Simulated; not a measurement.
A series of runs on SrTiO3 (I4/mcm).

```
Sr Ti O
1.0
    -2.75550    2.75550    3.89800
     2.75550   -2.75550    3.89800
     2.75550    2.75550   -3.89800
Sr Ti O
2 2 6
Direct
  0.75000 0.25000 0.50000
  0.25000 0.75000 0.50000
  0.00000 0.00000 0.00000
  0.50000 0.50000 0.00000
  0.25000 0.25000 0.00000
  0.75000 0.75000 0.00000
  0.74510 0.24510 0.99020
  0.24510 0.25490 0.50000
  0.25490 0.75490 0.00980
  0.75490 0.74510 0.50000
```

The cell and positions come from the Crystallography Open Database and are kept as given unless a step says otherwise.

Gaps on one mesh (4×4×4 mesh, 493 empty bands, screening to 150 eV, PAW set soft_1 files) as the start is changed. Program: an electronic-structure code.

```csv
run,U (eV),start gap (eV),G0W0 gap (eV)
PBE,0,1.906,3.459
"PBE+U(Ti-d,2)",2,2.133,3.350
"PBE+U(Ti-d,6)",6,2.708,3.132
```

Fit the last column against U by a straight line and predict the withheld run, PBE+U(Ti-d,5) (U = 5). How good is the prediction?

Least squares: the means are x = 2.667 and y = 3.314 eV; Σ(x − x̄)(y − ȳ) = -1.016 and Σ(x − x̄)² = 18.67, so the slope is -0.05442.

G0W0: 3.459 −0.0544 x eV, with an r.m.s. residual of 0.000 eV. It predicts 3.187 eV; the run gave 3.185 eV, a miss of −0.002 eV, 1 % of the range of the series. The prediction is good.

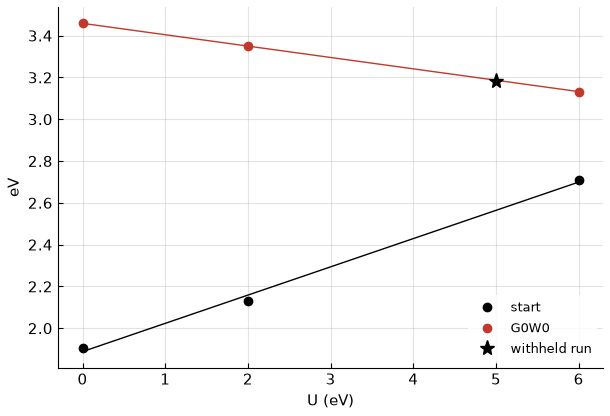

The fit and the withheld run.

The slopes are 0.135 (start) and -0.054 (G0W0) eV per unit.

Limits: not at the basis limit; no spin-orbit coupling.

Measured cost of this study's runs, whether or not they are used above (G0W0, SrTiO3, 10 atoms, k-mesh 4×4×4, cutoff 420 eV, 493 empty bands, screening cutoff 150 eV, contour deformation), all on 1 × NVIDIA H100 80GB HBM3 (shared by up to 6 runs) with 2 threads of AMD EPYC 7R13 (Zen 3), shared host:

| level | runs | wall time |
| --- | --- | --- |
| PBE | 1 | 28 s |
| PBE+U | 3 | 23 to 31 s each |

[Paths, hosts, dates, memory and timing lines, banners, echoed tables and standing remarks are left out of the program output.]

[Logs are printed without paths, hosts, clocks, repeated set-up lines and the standing remarks that a program may print on its own settings, such as how far it seeks lower states.]

[Runs of the session that timed out or met a known fault of the program may be left out.]

[Cells called generated may have been cut or substituted from an entry of the Crystallography Open Database or the Materials Project.]

[Hosts, paths, dates, database ids (printed as entryN), source tags and the programs' standing remarks are cut or masked in the printed files.]
